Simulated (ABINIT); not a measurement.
## GeBi₃: positron calculation (part 1 of 2)

GeBi₃ (Fm-3m, 4 atoms in the cell), computed with Kohn-Sham DFT of a periodic cell, LDA, JTH PAW LDA v2.0 sp, no spin polarisation (ABINIT 10.8.3).

The structure derives from a Materials Project entry. The geometry was changed: volume scaled by 1.04.

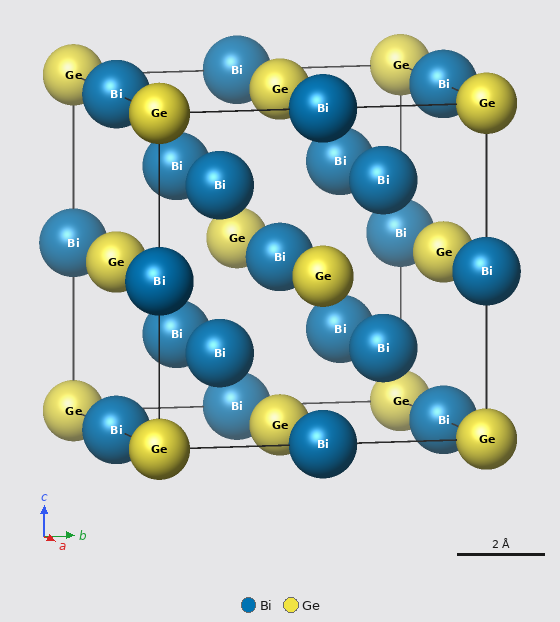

**Figure 1.** The structure (spheres-only view of the cell 4 times as large as that of the calculation, set on its symmetry axes, seen slightly off an axis). An atom can appear more than once, as a periodic image.

Input
```
# Datasets
ndtset 2

# Pseudopotentials
pp_dirpath "./"
pseudos "Bi.LDA_PW-JTH_sp.xml, Ge.LDA_PW-JTH.xml"

# Structure
acell 3*1.0
rprim
     0.0000000000     7.4033914883     7.4033914883
     7.4033914883     0.0000000000     7.4033914883
     7.4033914883     7.4033914883     0.0000000000
ntypat 2
znucl 83 32
natom 4
typat 1 1 1 2
chkprim 0
chksymtnons 0
tolsym 1.0e-6
xred
            1/2            1/2            1/2
            3/4            3/4            3/4
            1/4            1/4            1/4
            0.0            0.0            0.0

# Plane-wave basis
ecut 22.0
pawecutdg 44.0

# Exchange and correlation
ixc 7

# SCF cycle
nstep 80

# Output
iomode 3
prteig 0
prtebands 0
prtwf 0

# Dataset 1: electrons
kptopt1 1
ngkpt1 4 4 4
nshiftk1 1
shiftk1 0.0 0.0 0.0
nband1 19
occopt1 6
tsmear1 0.1 eV
tolvrs1 1.0e-10
prtden1 1

# Dataset 2: positron in the electrons' density
positron2 1
ixcpositron2 11
getden2 1
kptopt2 0
nkpt2 1
kpt2 0.0 0.0 0.0
nband2 1
occopt2 2
occ2 1.0
posocc2 1.0
toldfe2 1.0e-7
nline2 10
nnsclo2 2
optforces2 0
optstress2 0
prtden2 0
```

Run on 1 thread of Intel Xeon (Granite Rapids), 32 GiB of memory available, shared host.

Launch command:
```bash
abinit run.abi > log 2>&1
```

Log
```
.Version 10.8.3 of ABINIT
 DATASET    1 : space group Fm -3 m (#225); Bravais cF (face-center cubic)
================================================================================
 Values of the parameters that define the memory need for DATASET  1.
     intxc =       0    ionmov =       0      iscf =      17    lmnmax =      18
     lnmax =       6     mgfft =      48  mpssoang =       3    mqgrid =    3001
     natom =       4  nloc_mem =       2    nspden =       1   nspinor =       1
    nsppol =       1      nsym =      48    n1xccc =       1    ntypat =       2
    occopt =       6   xclevel =       1
       mpw =        4016          nfft =      110592          nkpt =           8
 PAW method is used; the additional fine FFT grid is defined by:
   mgfftf=        64    nfftf =    262144
================================================================================
================================================================================

 DATASET    2 : space group Fm -3 m (#225); Bravais cF (face-center cubic)
================================================================================
 Values of the parameters that define the memory need for DATASET  2.
     intxc =       0    ionmov =       0      iscf =      17    lmnmax =      18
     lnmax =       6     mgfft =      48  mpssoang =       3    mqgrid =    3001
     natom =       4  nloc_mem =       2    nspden =       1   nspinor =       1
    nsppol =       1      nsym =      48    n1xccc =       1    ntypat =       2
    occopt =       2   xclevel =       1
       mpw =        2008          nfft =      110592          nkpt =           1
 PAW method is used; the additional fine FFT grid is defined by:
   mgfftf=        64    nfftf =    262144
================================================================================
================================================================================

--------------------------------------------------------------------------------
------------- Echo of variables that govern the present computation ------------
--------------------------------------------------------------------------------
 -outvars: echo values of preprocessed input variables --------
            acell      1.0000000000E+00  1.0000000000E+00  1.0000000000E+00 Bohr
              amu      2.08980370E+02  7.26100000E+01
          chkprim           0
      chksymtnons           0
             ecut      2.20000000E+01 Hartree
           getden1          0
           getden2          1
              ixc           7
      ixcpositron1          1
      ixcpositron2         11
           jdtset        1    2
           kptopt1          1
           kptopt2          0
         kptrlatt        4    0    0      0    4    0      0    0    4
          kptrlen1     4.18799066E+01
          kptrlen2     3.00000000E+01
            natom           4
            nband1         19
            nband2          1
           ndtset           2
            ngfft          48      48      48
          ngfftdg          64      64      64
             nkpt1          8
             nkpt2          1
            nline1          4
            nline2         10
           nnsclo1          0
           nnsclo2          2
            nstep          80
             nsym          48
           ntypat           2
           occopt1          6
           occopt2          2
        optforces1          2
        optforces2          0
        optstress1          1
        optstress2          0
        pawecutdg      4.40000000E+01 Hartree
         positron1          0
         positron2          1
           prtden1          1
           prtden2          0
        prtebands           0
           prteig           0
            prtwf           0
            rprim      0.0000000000E+00  7.4033914883E+00  7.4033914883E+00
                       7.4033914883E+00  0.0000000000E+00  7.4033914883E+00
                       7.4033914883E+00  7.4033914883E+00  0.0000000000E+00
           shiftk1     0.00000000E+00  0.00000000E+00  0.00000000E+00
           shiftk2     5.00000000E-01  5.00000000E-01  5.00000000E-01
          spgroup         225
           toldfe1     0.00000000E+00 Hartree
           toldfe2     1.00000000E-07 Hartree
           tolsym      1.00000000E-06
           tolvrs1     1.00000000E-10
           tolvrs2     0.00000000E+00
           tsmear1     3.67493222E-03 Hartree
           tsmear2     1.00000000E-02 Hartree
            typat      1  1  1  2
           useylm           1
           xangst      3.9177060563E+00  3.9177060563E+00  3.9177060563E+00
                       5.8765590845E+00  5.8765590845E+00  5.8765590845E+00
                       1.9588530282E+00  1.9588530282E+00  1.9588530282E+00
                       0.0000000000E+00  0.0000000000E+00  0.0000000000E+00
            xcart      7.4033914883E+00  7.4033914883E+00  7.4033914883E+00
                       1.1105087232E+01  1.1105087232E+01  1.1105087232E+01
                       3.7016957441E+00  3.7016957441E+00  3.7016957441E+00
                       0.0000000000E+00  0.0000000000E+00  0.0000000000E+00
             xred      5.0000000000E-01  5.0000000000E-01  5.0000000000E-01
                       7.5000000000E-01  7.5000000000E-01  7.5000000000E-01
                       2.5000000000E-01  2.5000000000E-01  2.5000000000E-01
                       0.0000000000E+00  0.0000000000E+00  0.0000000000E+00
            znucl       83.00000   32.00000

================================================================================

 chkinp: Checking input parameters for consistency, jdtset=   1.

 chkinp: Checking input parameters for consistency, jdtset=   2.

================================================================================
== DATASET  1 ==================================================================

--- !DatasetInfo
iteration_state: {dtset: 1, }
dimensions: {natom: 4, nkpt: 8, mband: 19, nsppol: 1, nspinor: 1, nspden: 1, mpw: 4016, }
cutoff_energies: {ecut:  22.0, pawecutdg:  44.0, }
electrons: {nelect:   2.90000000E+01, charge:   0.00000000E+00, occopt:   6.00000000E+00, tsmear:   3.67493222E-03, }
meta: {optdriver: 0, ionmov: 0, optcell: 0, iscf: 17, paral_kgb: 0, }
...

 Exchange-correlation functional for the present dataset will be:
  LDA: Perdew-Wang 92 LSD fit to Ceperley-Alder data - ixc=7
  J.P.Perdew and Y.Wang, PRB 45, 13244 (1992)

 Real(R)+Recip(G) space primitive vectors, cartesian coordinates (Bohr,Bohr^-1):
 R(1)=  0.0000000  7.4033915  7.4033915  G(1)= -0.0675366  0.0675366  0.0675366
 R(2)=  7.4033915  0.0000000  7.4033915  G(2)=  0.0675366 -0.0675366  0.0675366
 R(3)=  7.4033915  7.4033915  0.0000000  G(3)=  0.0675366  0.0675366 -0.0675366
 Unit cell volume ucvol=  8.1156282E+02 bohr^3
 Angles (23,13,12)=  6.00000000E+01  6.00000000E+01  6.00000000E+01 degrees

 Coarse grid specifications (used for wave-functions):

 getcut: wavevector=  0.0000  0.0000  0.0000  ngfft=  48  48  48
         ecut(hartree)=     22.000   => boxcut(ratio)=   2.17130

 Fine grid specifications (used for densities):

 getcut: wavevector=  0.0000  0.0000  0.0000  ngfft=  64  64  64
         ecut(hartree)=     44.000   => boxcut(ratio)=   2.04712

--- Pseudopotential description ------------------------------------------------
- pspini: atom type   1  psp file is ./Bi.LDA_PW-JTH_sp.xml
 Pseudopotential format is: paw10
 basis_size (lnmax)=  4 (lmn_size=  8), orbitals=   0   0   1   1
 Spheres core radius: rc_sph= 2.90574018
 Shapefunction is SIN type: shapef(r)=[sin(pi*r/rshp)/(pi*r/rshp)]**2
 Radius for shape functions =  2.20555141
 Compensation charge density is not taken into account in XC energy/potential

- pspini: atom type   2  psp file is ./Ge.LDA_PW-JTH.xml
 Pseudopotential format is: paw10
 basis_size (lnmax)=  6 (lmn_size= 18), orbitals=   0   0   1   1   2   2
 Spheres core radius: rc_sph= 2.30476891
 Shapefunction is SIN type: shapef(r)=[sin(pi*r/rshp)/(pi*r/rshp)]**2
 Radius for shape functions =  1.99988291
 Compensation charge density is not taken into account in XC energy/potential

   9.91701986E+03                                ecore*ucvol(ha*bohr**3)
--------------------------------------------------------------------------------

================================================================================

--- !BeginCycle
iteration_state: {dtset: 1, }
solver: {iscf: 17, nstep: 80, nline: 4, wfoptalg: 10, }
tolerances: {tolvrs: 1.00E-10, }
...

     iter   Etot(hartree)      deltaE(h)  residm     nres2
 ETOT  1  -112.86790281598    -1.129E+02 1.160E+00 6.078E-01
 ETOT  2  -113.12234661857    -2.544E-01 1.872E-02 1.401E-01
 ETOT  3  -113.12204063442     3.060E-04 1.831E-03 4.582E-02
 ETOT  4  -113.12199412305     4.651E-05 1.113E-03 2.741E-03
 ETOT  5  -113.12196430389     2.982E-05 1.381E-03 1.175E-04
 ETOT  6  -113.12196337624     9.276E-07 1.369E-04 1.100E-05
 ETOT  7  -113.12196343183    -5.559E-08 4.591E-05 2.049E-06
 ETOT  8  -113.12196342660     5.231E-09 5.095E-05 1.875E-08
 ETOT  9  -113.12196342641     1.889E-10 4.761E-05 4.043E-09
 ETOT 10  -113.12196342636     5.751E-11 2.340E-05 4.057E-10
 ETOT 11  -113.12196342636    -5.684E-14 2.017E-05 1.683E-11

 At SCF step   11       nres2   =  1.68E-11 < tolvrs=  1.00E-10 =>converged.

 Cartesian components of stress tensor (hartree/bohr^3)
  sigma(1 1)=  1.58001944E-04  sigma(3 2)=  0.00000000E+00
  sigma(2 2)=  1.58001944E-04  sigma(3 1)=  0.00000000E+00
  sigma(3 3)=  1.58001944E-04  sigma(2 1)=  0.00000000E+00

--- !ResultsGS
iteration_state: {dtset: 1, }
comment   : Summary of ground state results
lattice_vectors:
- [  0.0000000,   7.4033915,   7.4033915, ]
- [  7.4033915,   0.0000000,   7.4033915, ]
- [  7.4033915,   7.4033915,   0.0000000, ]
lattice_lengths: [  10.46998,   10.46998,   10.46998, ]
lattice_angles: [ 60.000,  60.000,  60.000, ] # degrees, (23, 13, 12)
lattice_volume:   8.1156282E+02
convergence: {deltae: -5.684E-14, res2:  1.683E-11, residm:  2.017E-05, diffor: null, }
etotal    :  -1.13121963E+02
entropy   :   0.00000000E+00
fermie    :  -1.74180960E-01
cartesian_stress_tensor: # hartree/bohr^3
- [  1.58001944E-04,   0.00000000E+00,   0.00000000E+00, ]
- [  0.00000000E+00,   1.58001944E-04,   0.00000000E+00, ]
- [  0.00000000E+00,   0.00000000E+00,   1.58001944E-04, ]
pressure_GPa:  -4.6486E+00
xred      :
- [  5.0000E-01,   5.0000E-01,   5.0000E-01, Bi]
- [  7.5000E-01,   7.5000E-01,   7.5000E-01, Bi]
- [  2.5000E-01,   2.5000E-01,   2.5000E-01, Bi]
- [  0.0000E+00,   0.0000E+00,   0.0000E+00, Ge]
cartesian_forces: # hartree/bohr
- [  1.20761189E-30,  -7.81395929E-31,   2.13107981E-31, ]
- [ -2.13107981E-31,  -2.20211580E-30,   2.77040375E-30, ]
- [ -2.20211580E-30,   3.76490766E-30,  -3.19661971E-30, ]
- [  1.20761189E-30,  -7.81395929E-31,   2.13107981E-31, ]
force_length_stats: {min:   1.45407052E-30, max:   5.40760772E-30, mean:   2.96528736E-30, }
...

 Integrated electronic density in atomic spheres:
 ------------------------------------------------
 Atom  Sphere_radius  Integrated_density
    1        2.90574          3.45662874
    2        2.90574          3.41528903
    3        2.90574          3.41528903
    4        2.30477         12.05709521

================================================================================

 ----iterations are completed or convergence reached----
```

The ABINIT run behind this (4 atoms in its input) needed 16 s (wall time) on one thread of Intel Xeon 6975P-C (Granite Rapids). The machine was shared with other jobs, which can slow a run.
